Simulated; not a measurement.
# Si2Ni (Fm-3m) under uniaxial strain along [110], part 2 of 2

Aim: how do the optical modes of Si2Ni (Fm-3m) shift and split under this strain?

DFT PBEsol, scalar-relativistic, plane waves, PAW; PAW set soft_1.

So far. Step 3 (Tight relaxation): The forces vanish by symmetry and the pressure is 0.000 GPa, within the tolerances set. The cell now holds 13.05 Å³/atom.

## Step 4: Zone-centre response at rest

The force constants come from the linear response of the density to a displacement.

The modes at rest are the reference of the series.

input.yaml reads:

```yaml
crystal:
  lattice:
    - [0.0, 2.6947937023, 2.6947937023]
    - [2.6947937023, 0.0, 2.6947937023]
    - [2.6947937023, 2.6947937023, 0.0]
  atoms:
    - { symbol: Si, position: [0.25, 0.25, 0.25] }
    - { symbol: Si, position: [0.75, 0.75, 0.75] }
    - { symbol: Ni, position: [0.0, 0.0, 0.0] }
kpoints:
  mp_grid: { grid: [16, 16, 16] }
hamiltonian:
  xc: pbesol
  pseudopotentials: { kind: paw, paw: { folder: soft_1 }, xc_functional: pbe }
scf:
  occupations: { method: methfessel_paxton, width: 0.2 }
output:
  eigenvalues: true
phonons:
  method: dfpt
```

Run with:

```console
dft run input.yaml --threads 4 --pin off --max-ram 10240MiB --backend cpu --events-out ev --progress --plain --runs-dir out
```

Numbers of over 12 decimals in the logs are rounded to 6 here.

Log:

```text
zone centre: on kpoints.mp_grid the ground state, and the responses unless they are solved on pairs of k-points, stand on 349 of the mesh's 4096 k-points, reduced under 8 symmetry operations, with k and −k counted as one. Each operation leaves every solved displacement unchanged or reverses it
[...]
Crystal: 3 atoms, lattice volume = 39.139 Å³
Basis set: ecut = 420 eV, 749 PW (Γ), exchange–correlation on 54×54×54 points (8 copies of the dense FFT grid, shifted against one another)
Bands: 17, of which v1, the nominal top of the filled ones, is band 13 counted from 1 (12 counted from 0)
Symmetry: 48 space group operations
k-points: 349 of 4096 (irreducible under 8 space group operations, time reversal used)
[...]
SCF iter   1: F=—  HF=-7050.188545 eV  |F-HF|=—  |Δ(HF+E_count)|=         —  Δρ=8.45e-2  dr2=3.75e0  ethr=3.10e-3  ⟨swp⟩=5.3  Hψ=30126  notcnv=0
[...]
SCF iter  11: F=-7049.325919 eV  HF=-7049.325919 eV  |F-HF|=4.55e-12  |Δ(HF+E_count)|=  3.64e-12  S|Δr|=    0.00e0  Δρ=1.45e-7  dr2=7.16e-12  ethr=1.00e-12  ⟨swp⟩=6.1  Hψ=28248  notcnv=0
SCF 1 converged in 11 iterations: F = -7049.325919 eV  dr2 = 7.16e-12
[...]
DFPT response loops at Γ: preconditioner auto → Kerker (q_TF=auto, 2.549 Å⁻¹) (partly filled bands, converged f_vac=0.000); β = 1.00, the filter's whole step (`scf.mixing.beta` (0.50) is not read by the response loops under this deck's `scf.mixing.preconditioner`; to damp them name `kerker` or `kerker_dos`, under which they read `scf.mixing.beta`, and type it under 1.00, their step now; both keys bind the ground state too); Broyden in place of MSR1
SCF converged after 11 iterations
[...]
Free energy (F): -7049.325919 eV
[...]
Internal energy: -7049.325680 eV  (E = F + TS)
E sigma→0 (E₀):  -7049.325859 eV
Entropy (-TS):   -0.000238 eV (-0.079 meV/atom)
Fermi energy:    13.274194 eV
[...]
--- Band table (eV; the first three rows and the last of 349) ---
  k-point 0: bands = [... 9 lower, 9.7000, 13.0531, 15.0073, 15.0073, 15.0073, 15.4789, 15.4789, 15.4789]
  k-point 1: bands = [... 9 lower, 9.6883, 12.9823, 14.2100, 14.6319, 14.6319, 15.8693, 15.8693, 16.4046]
  k-point 2: bands = [... 9 lower, 9.6589, 12.4088, 13.8959, 14.1199, 14.1199, 16.2604, 16.2604, 17.3219]
  k-point 348: bands = [... 9 lower, 9.4745, 9.6002, 10.0423, 10.8040, 15.5183, 15.5183, 17.8402, 18.4974]
--- Phonons (Γ-DFPT): 2 representative perturbations + reference, on 349 of 4096 k-points (Σ response iterations 6) ---
  k mesh reduced under 8 symmetry operations, with k and −k counted as one. Each operation leaves every solved displacement unchanged or reverses it
  ASR residual: 6.607e-5 → 0.000e0 eV/Å²; symmetrization residual: 7.939e-7 eV/Å²
  ASR residual per site (eV/Å²): 2.71e-5 2.71e-5 6.61e-5
  Γ frequencies (cm⁻¹): 0.00 0.00 0.00 310.75 310.75 310.75 329.07 329.07 329.07
  non-analytic LO–TO correction: not included (Born effective charges unavailable; polar crystals: no LO–TO splitting at Γ)
```

Run time: 16 s. Hardware: 4 threads of Arm Neoverse V2, shared host; peak memory 0.99 GiB; 59 s of CPU time.

Numbers from this step:

* sum-rule residual before enforcement: 6.61e-5 eV/Å²
* point group: m-3m
* highest optical mode at the zone centre (no LO-TO term): 329.1 cm⁻¹
* lowest optical zone-centre mode: 310.8 cm⁻¹

Patterns of degenerate modes are one choice out of their space. Modes at Γ, with each element's share of the kinetic energy:

```tsv
mode	frequency (cm⁻¹)	symmetry	Si %	Ni %
1	0.0	acoustic	49	51
2	0.0	acoustic	49	51
3	0.0	acoustic	49	51
4	310.8	T1u	51	49
5	310.8	T1u	51	49
6	310.8	T1u	51	49
7	329.1	T2g	100	0
8	329.1	T2g	100	0
9	329.1	T2g	100	0
```

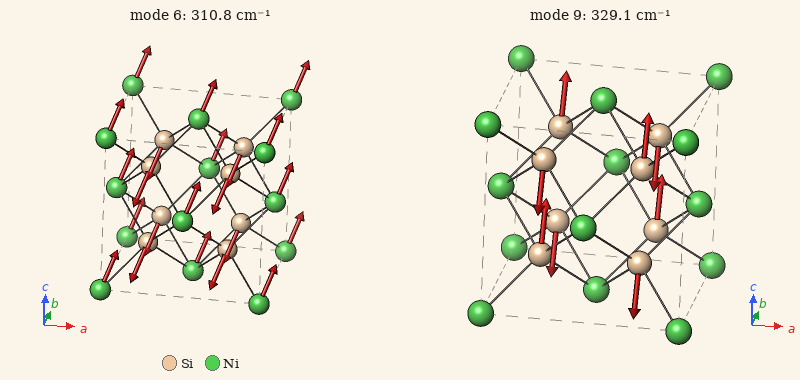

Displacement patterns of modes 6 and 9 at Γ; arrows are exaggerated. Some periodic images of atoms are drawn too.

Before it was imposed, the acoustic sum rule was missed by 6.6e-5 eV/Å². Small misses are needed for a sound result but don't prove that mesh and cutoff are converged. The lowest optical mode is real, 311 cm⁻¹.

## Step 5: Relaxation of a member: uniaxial strain of +4 % along [110]

The cell takes a uniaxial strain of +4 % along [110]. The strained length and the angles are held, while the rest of the cell and the atoms relax.

input.yaml, the sections that differ from step 4:

```yaml
crystal:
  lattice:
    - [0.0526008467, 2.7499846036, 2.6363347707]
    - [2.7499846036, 0.0526008467, 2.6363347707]
    - [2.8025854503, 2.8025854503, 0.0]
  atoms:
    - { symbol: Si, position: [0.2467816141, 0.2467816141, 0.2532183859] }
    - { symbol: Si, position: [0.7532183859, 0.7532183859, 0.7467816141] }
    - { symbol: Ni, position: [0.0, 0.0, 0.0] }
  conventional_axes: [[0, 0, 1], [1, -1, 0], [1, 1, -1]]
output:
  forces: true
  stress: true
  eigenvalues: true
relax:
  adjacent_minimum: "off"
  f_tol: 0.001
  max_steps: 60
  cell: { stress_tol: 0.01, fix: [a, angles] }
# kpoints, hamiltonian, scf: as in step 4
# phonons: removed
```

Log:

```text
[...]
Crystal: 3 atoms, lattice volume = 39.860 Å³
Basis set: ecut = 420 eV, 789 PW (Γ), exchange–correlation on 54×54×54 points (8 copies of the dense FFT grid, shifted against one another)
Bands: 17, of which v1, the nominal top of the filled ones, is band 13 counted from 1 (12 counted from 0)
Symmetry: 8 space group operations
[...]
k-points: 621 of 4096
[...]
--- Relaxed structure (5 steps of the walk, 5 accepted, 1 SCFs on fresh bases) ---
[...]
cell:  # Å, volume = 39.5791 Å³
    - [0.054028, 2.748558, 2.620560]
    - [2.748558, 0.054028, 2.620560]
    - [2.8025854503, 2.8025854503, 0.0]
  atoms:
    - { symbol: Si, position: [0.245619, 0.245619, 0.254381] }
    - { symbol: Si, position: [0.754381, 0.754381, 0.745619] }
    - { symbol: Ni, position: [0, 0, 0] }
[key lines of the parts left out:]
SCF converged after 5 iterations
Free energy (F): -7049.300906 eV
Fermi energy:    13.032287 eV
P = ⅓ Tr σ = -1.6605 GPa (-16.605 kbar)
```

Wall time 27 s (4 threads); peak memory 0.69 GiB.

Relaxation path:

```tsv
step	energy less that of the first step (eV)	largest force component (eV/Å)	pressure (GPa)	volume (Å³)
1	0.0000	0.0733	-2.70	39.86
2	-0.0011	0.0420	-2.20	39.72
3	-0.0016	0.0033	-1.65	39.58
4	-0.0016	0.0005	-1.66	39.58
5	-0.0016	0.0000	-1.66	39.58
6*	-0.0015	0.0000	-1.66	39.58
```

Relaxation steps marked * repeat the geometry before them on a plane-wave basis chosen anew for their cell, so energy and pressure can jump there.

The run keeps the 8 symmetry operations that it works with, so distortions that break them were not tested.

```tsv
conventional cell, symmetrised	before	after	change
a (Å)	3.815	3.811	-0.1 %
b (Å)	3.963	3.963	-0.0 %
c (Å)	5.273	5.241	-0.6 %
volume (Å³/atom)	13.29	13.19	-0.7 %
```

The relaxed structure:

```xyz
3
Lattice="0.0540 2.7486 2.6206 2.7486 0.0540 2.6206 2.8026 2.8026 0.0000" Properties=species:S:1:pos:R:3 pbc="T T T"
Si    1.4013    1.4013    1.2873
Si    4.2039    4.2039    3.9538
Ni    0.0000    0.0000    0.0000
```

This step gave:

| Item | Value |
| --- | --- |
| pressure | -1.660 GPa |
| volume per atom | 13.19 Å³ |

The largest force component left is 0.0042 meV/Å.

## Step 6: Zone-centre modes of the member: uniaxial strain of +4 % along [110]

The zone-centre modes follow for uniaxial strain of +4 % along [110].

input.yaml, the sections that differ from step 5:

```yaml
crystal:
  lattice:
    - [0.0540277607, 2.7485576896, 2.6205598814]
    - [2.7485576896, 0.0540277607, 2.6205598814]
    - [2.8025854503, 2.8025854503, 0.0]
  atoms:
    - { symbol: Si, position: [0.2456192073, 0.2456192073, 0.2543807927] }
    - { symbol: Si, position: [0.7543807927, 0.7543807927, 0.7456192073] }
    - { symbol: Ni, position: [0.0, 0.0, 0.0] }
output:
  eigenvalues: true
phonons:
  method: dfpt
# kpoints, hamiltonian, scf: as in step 5
# relax: removed
```

Log:

```text
[...]
Crystal: 3 atoms, lattice volume = 39.579 Å³
Basis set: ecut = 420 eV, 781 PW (Γ), exchange–correlation on 54×54×54 points (8 copies of the dense FFT grid, shifted against one another)
Bands: 17, of which v1, the nominal top of the filled ones, is band 13 counted from 1 (12 counted from 0)
Symmetry: 8 space group operations
k-points: 1098 of 4096 (irreducible under 2 space group operations, time reversal used)
[...]
SCF iter   1: F=—  HF=-7050.164481 eV  |F-HF|=—  |Δ(HF+E_count)|=         —  Δρ=8.59e-2  dr2=3.85e0  ethr=3.10e-3  ⟨swp⟩=5.3  Hψ=95148  notcnv=0
[...]
SCF iter  12: F=-7049.300906 eV  HF=-7049.300906 eV  |F-HF|=1.82e-12  |Δ(HF+E_count)|=  3.64e-12  S|Δr|=    0.00e0  Δρ=6.50e-8  dr2=1.37e-12  ethr=1.00e-12  ⟨swp⟩=4.7  Hψ=86641  notcnv=0
SCF 1 converged in 12 iterations: F = -7049.300906 eV  dr2 = 1.37e-12
[...]
SCF converged after 12 iterations
[...]
Free energy (F): -7049.300906 eV
[...]
Internal energy: -7049.300079 eV  (E = F + TS)
E sigma→0 (E₀):  -7049.300700 eV
Entropy (-TS):   -0.000827 eV (-0.276 meV/atom)
Fermi energy:    13.032288 eV
[...]
--- Band table (eV; the first three rows and the last of 1098) ---
  k-point 0: bands = [... 9 lower, 9.6294, 12.7198, 14.3545, 14.7981, 14.8093, 15.1993, 15.4588, 15.7016]
  k-point 1: bands = [... 9 lower, 9.6179, 12.6034, 13.7559, 14.4293, 14.7229, 15.5510, 15.8919, 16.1537]
  k-point 2: bands = [... 9 lower, 9.5881, 11.9987, 13.4906, 14.0720, 14.1544, 16.0170, 16.0508, 16.9402]
  k-point 1097: bands = [... 9 lower, 9.4265, 9.5419, 9.7093, 9.9665, 12.4207, 14.2966, 20.9211, 21.1668]
[...]
ASR residual: 6.123e-5 → 0.000e0 eV/Å²; symmetrization residual: 2.559e-6 eV/Å²
  ASR residual per site (eV/Å²): 6.15e-6 6.15e-6 6.12e-5
  Γ frequencies (cm⁻¹): 0.00 0.00 0.00 282.22 283.38 299.40 322.24 323.90 362.90
[...]
```

Wall time 87 s (4 threads); peak memory 2.3 GiB; 5.5 min of CPU time.

Numbers from this step:

```yaml
sum_rule_residual_before_enforcement: 6.12e-5 eV/Å²
point_group: mmm
highest_optical_mode_at_the_zone_centre_no_lo_to_term: 362.9 cm⁻¹
lowest_optical_zone_centre_mode: 282.2 cm⁻¹
```

Patterns of degenerate modes are one choice out of their space. Modes at Γ, with each element's share of the kinetic energy:

```tsv
mode	frequency (cm⁻¹)	symmetry	Si %	Ni %
1	0.0	acoustic	49	51
2	0.0	acoustic	49	51
3	0.0	acoustic	49	51
4	282.2	B3g	100	0
5	283.4	B2u	51	49
6	299.4	B1u	51	49
7	322.2	B2g	100	0
8	323.9	B3u	51	49
9	362.9	Ag	100	0
```

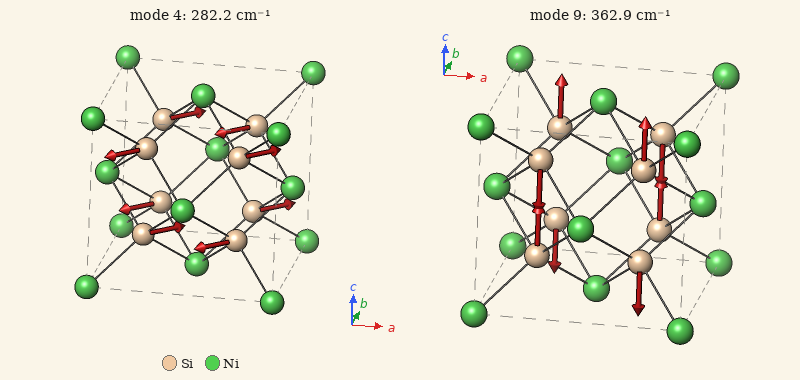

Displacement patterns of modes 4 and 9 at Γ; arrows are exaggerated. Some periodic images of atoms are drawn too.

The lowest optical mode is real, 282 cm⁻¹, and the highest lies at 362.9 cm⁻¹.

Between step 4 and this run (strain 4 %) the value for the highest optical mode at the zone centre (no LO-TO term) moves from 329 cm⁻¹ to 363 cm⁻¹ (+10 %).

## Step 7: Relaxation of a member: uniaxial strain of -4 % along [110]

The cell takes a uniaxial strain of -4 % along [110]. The strained length and the angles are held, while the rest of the cell and the atoms relax.

input.yaml, the sections that differ from step 6:

```yaml
crystal:
  lattice:
    - [-0.0496530342, 2.6366549884, 2.7588609253]
    - [2.6366549884, -0.0496530342, 2.7588609253]
    - [2.5870019542, 2.5870019542, 0.0]
  atoms:
    - { symbol: Si, position: [0.2535018337, 0.2535018337, 0.2464981663] }
    - { symbol: Si, position: [0.7464981663, 0.7464981663, 0.7535018337] }
    - { symbol: Ni, position: [0.0, 0.0, 0.0] }
  conventional_axes: [[0, 0, 1], [1, -1, 0], [1, 1, -1]]
output:
  forces: true
  stress: true
  eigenvalues: true
relax:
  adjacent_minimum: "off"
  f_tol: 0.001
  max_steps: 60
  cell: { stress_tol: 0.01, fix: [a, angles] }
# kpoints, hamiltonian, scf: as in step 6
# phonons: removed
```

Log:

```text
[...]
Crystal: 3 atoms, lattice volume = 38.345 Å³
Basis set: ecut = 420 eV, 737 PW (Γ), exchange–correlation on 54×54×50 points (8 copies of the dense FFT grid, shifted against one another)
Bands: 17, of which v1, the nominal top of the filled ones, is band 13 counted from 1 (12 counted from 0)
Symmetry: 8 space group operations
[...]
k-points: 621 of 4096
[...]
--- Relaxed structure (5 steps of the walk, 5 accepted, 1 SCFs on fresh bases) ---
[...]
cell:  # Å, volume = 38.5963 Å³
    - [-0.048756, 2.635758, 2.778772]
    - [2.635758, -0.048756, 2.778772]
    - [2.5870019542, 2.5870019542, 1.5026683073350539e-18]
  atoms:
    - { symbol: Si, position: [0.254777, 0.254777, 0.245223] }
    - { symbol: Si, position: [0.745223, 0.745223, 0.754777] }
    - { symbol: Ni, position: [0, 0, 0] }
[key lines of the parts left out:]
SCF converged after 6 iterations
Free energy (F): -7049.291957 eV
Fermi energy:    13.516633 eV
P = ⅓ Tr σ = 2.4496 GPa (24.496 kbar)
```

Run time: 27 s. Hardware: 4 threads; peak memory 0.69 GiB.

Relaxation path:

```tsv
step	energy less that of the first step (eV)	largest force component (eV/Å)	pressure (GPa)	volume (Å³)
1	0.0000	0.0797	3.60	38.35
2	-0.0011	0.0515	3.02	38.47
3	-0.0017	0.0016	2.47	38.59
4	-0.0017	0.0005	2.46	38.59
5	-0.0017	0.0000	2.45	38.60
6*	-0.0018	0.0000	2.45	38.60
```

Relaxation steps marked * repeat the geometry before them on a plane-wave basis chosen anew for their cell, so energy and pressure can jump there.

Forces are held to the 8 operations that the run works with; a distortion that breaks them can't arise in this run.

```tsv
conventional cell, symmetrised	before	after	change
a (Å)	3.659	3.659	+0.0 %
b (Å)	3.799	3.796	-0.1 %
c (Å)	5.518	5.558	+0.7 %
volume (Å³/atom)	12.78	12.87	+0.7 %
```

The relaxed structure:

```xyz
3
Lattice="-0.0488 2.6358 2.7788 2.6358 -0.0488 2.7788 2.5870 2.5870 0.0000" Properties=species:S:1:pos:R:3 pbc="T T T"
Si    1.2935    1.2935    1.4159
Si    3.8805    3.8805    4.1416
Ni    0.0000    0.0000    0.0000
```

Numbers from this step:

```yaml
pressure: 2.450 GPa
volume_per_atom: 12.87 Å³
```

The largest force component left is 0.016 meV/Å.

## Step 8: Modes of this member: uniaxial strain of -4 % along [110]

The zone-centre modes follow for uniaxial strain of -4 % along [110].

input.yaml, the sections that differ from step 7:

```yaml
crystal:
  lattice:
    - [-0.0487556025, 2.6357575567, 2.7787715901]
    - [2.6357575567, -0.0487556025, 2.7787715901]
    - [2.5870019542, 2.5870019542, 0.0]
  atoms:
    - { symbol: Si, position: [0.2547774094, 0.2547774094, 0.2452225906] }
    - { symbol: Si, position: [0.7452225906, 0.7452225906, 0.7547774094] }
    - { symbol: Ni, position: [0.0, 0.0, 0.0] }
output:
  eigenvalues: true
phonons:
  method: dfpt
# kpoints, hamiltonian, scf: as in step 7
# relax: removed
```

Log:

```text
[...]
Crystal: 3 atoms, lattice volume = 38.596 Å³
Basis set: ecut = 420 eV, 753 PW (Γ), exchange–correlation on 54×54×54 points (8 copies of the dense FFT grid, shifted against one another)
Bands: 17, of which v1, the nominal top of the filled ones, is band 13 counted from 1 (12 counted from 0)
Symmetry: 8 space group operations
k-points: 1098 of 4096 (irreducible under 2 space group operations, time reversal used)
[...]
k-point 2: bands = [... 9 lower, 9.9114, 12.8356, 13.8531, 14.1178, 14.6574, 16.1037, 16.3424, 17.4677]
  k-point 1097: bands = [... 9 lower, 9.7314, 9.7678, 9.8232, 10.3234, 13.3443, 15.0747, 21.2168, 22.0945]
[...]
ASR residual: 3.756e-5 → 0.000e0 eV/Å²; symmetrization residual: 2.342e-6 eV/Å²
  ASR residual per site (eV/Å²): 3.79e-6 3.79e-6 3.76e-5
  Γ frequencies (cm⁻¹): 0.00 0.00 0.00 300.97 309.52 324.06 328.42 348.40 369.71
[...]
[key lines of the parts left out:]
SCF converged after 12 iterations
Free energy (F): -7049.291957 eV
Fermi energy:    13.516633 eV
```

Wall time 88 s (4 threads); peak memory 2.3 GiB; 5.6 min of CPU time.

This step gave:

```
sum-rule residual before enforcement                    : 3.76e-5 eV/Å²
highest optical mode at the zone centre (no LO-TO term) : 369.7 cm⁻¹
lowest optical zone-centre mode                         : 301.0 cm⁻¹
```

Patterns of degenerate modes are one choice out of their space. Modes at Γ, with each element's share of the kinetic energy:

```tsv
mode	frequency (cm⁻¹)	symmetry	Si %	Ni %
1	0.0	acoustic	49	51
2	0.0	acoustic	49	51
3	0.0	acoustic	49	51
4	301.0	B2u	51	49
5	309.5	Ag	100	0
6	324.1	B1u	51	49
7	328.4	B3u	51	49
8	348.4	B3g	100	0
9	369.7	B2g	100	0
```

The lowest optical mode is real, 301 cm⁻¹, and the highest lies at 369.7 cm⁻¹.

Between step 4 and this run (strain -4 %) the value for the highest optical mode at the zone centre (no LO-TO term) moves from 329 cm⁻¹ to 370 cm⁻¹ (+12 %).

## Step 9: The series together

The members are set side by side, also those not shown above.

Stress is positive in compression; energies are extrapolated to zero smearing, and E0 is that at rest; the edges not held and the atoms are relaxed in each cell; all runs use 16×16×16 k points and Methfessel-Paxton smearing of 0.2 eV. State of the crystal along the series:

```tsv
strain (%)	stress along the axis (GPa)	free strain along [-110] (%)	free strain along [001] (%)	E - E0 (meV/atom)
-4	7.344	-0.3815	3.116	11.29
-3	5.236	-0.3149	2.377	6.026
-2	3.267	-0.2244	1.616	2.534
-1	1.541	-0.1168	0.8123	0.6046
0	-3.20e-4	0	0	0
1	-1.383	0.1014	-0.7957	0.5726
2	-2.662	0.142	-1.527	2.208
3	-3.866	0.09611	-2.169	4.841
4	-4.982	-0.009788	-2.755	8.386
```

Optical modes are counted from below at rest and tracked from member to member by their patterns, and modes that stay within 0.3 cm⁻¹ of each other stand once; labels, where given, are those at rest, then, where named, those of the strained cell; the edges not held and the atoms are relaxed in each cell; all runs use 16×16×16 k points and Methfessel-Paxton smearing of 0.2 eV. Optical modes along the series:

```tsv
strain (%)	optical mode 1 T1u single part (cm⁻¹)	optical mode 2 T1u single part (cm⁻¹)	optical mode 3 T1u single part (cm⁻¹)	optical mode 4 T2g single part (cm⁻¹)	optical mode 5 T2g single part (cm⁻¹)	optical mode 6 T2g to Ag single part (cm⁻¹)
-4	328.4	324.1	301	369.7	348.4	309.5
-3	324.4	320.6	303.5	361.4	345.3	314.6
-2	319.9	317.2	305.9	351	339.8	317.9
-1	315.6	314	308.3	340.1	333.8	321.9
0	310.8	310.8	310.8	329.1	329.1	329.1
1	305.1	307.5	313.5	318	326.4	338.2
2	298.7	304.5	316.6	307.1	325.9	347.2
3	291.3	301.8	320.2	295.2	324.7	355.3
4	283.4	299.4	323.9	282.2	322.2	362.9
```

Value and slope at zero strain of a cubic (a lower polynomial where under five rows exist) through the rows within 2 % of rest. Slopes at rest:

```tsv
mode	frequency (cm⁻¹)	shift per percent of strain (cm⁻¹)	shift per GPa of compressive stress (cm⁻¹)
optical mode 1 T1u single part	310.7	-5.19	3.57
optical mode 2 T1u single part	310.7	-3.22	2.22
optical mode 3 T1u single part	310.8	2.56	-1.76
optical mode 4 T2g single part	329.1	-11.11	7.63
optical mode 5 T2g single part	329.2	-3.78	2.6
optical mode 6 T2g to Ag single part	329.2	8.41	-5.78
```

## Step 10: Results

```
members                                                          : 9
highest optical mode at the zone centre (no LO-TO term), at rest : 329.1 cm⁻¹
Young’s modulus along [110]                                      : 145 GPa
optical mode 3 T1u single part, shift per percent                : 2.56 cm⁻¹
optical mode 4 T2g single part, shift per percent                : -11.11 cm⁻¹
optical mode 5 T2g single part, shift per percent                : -3.78 cm⁻¹
optical mode 6 T2g to Ag single part, shift per percent          : 8.41 cm⁻¹
```

In words: The stress changes by 1.45 GPa for each percent, a Young’s modulus of 145 GPa along [110]. For each percent the free edges respond with 0.11 % along [-110] and -0.81 % along [001]. The strain lowers the symmetry: the level at 329.1 cm⁻¹ splits, into 369.7, 348.4 and 309.5 cm⁻¹ at -4 %. Within 2 % of rest optical mode 5 T2g single part and optical mode 6 T2g to Ag single part bend away from a straight line, so a single slope holds only near rest. The fastest shift in the table of slopes is -11.1 cm⁻¹ for each percent (optical mode 4 T2g single part), or 7.6 cm⁻¹ for each GPa of compressive stress. For small strain, the measured shift of a line that Raman or infrared light can see, divided by its slope, estimates the stress, if the state of stress is of this kind. These are harmonic frequencies at zero temperature: anharmonic shifts, linewidths and thermal expansion are left out. With no gap, or one that is small against the smearing, the frequencies hang on the k mesh and the smearing, most of all near Kohn anomalies. The runs are without spin polarisation, although Ni often carries a moment. The PAW files were made for PBE; the program adapts parts of them to the functional of the run, but their partial waves stay those of PBE, an approximation that was not tested in this session. Only the zone centre was solved, so an instability at another wavevector cannot show here.

[Logs are printed without paths, hosts, clocks, repeated set-up lines and the standing remarks that a program may print on its own settings, such as how far it seeks lower states.]

[Hosts, paths, dates, database ids (printed as entryN), source tags and the programs' standing remarks are cut or masked in the printed files.]
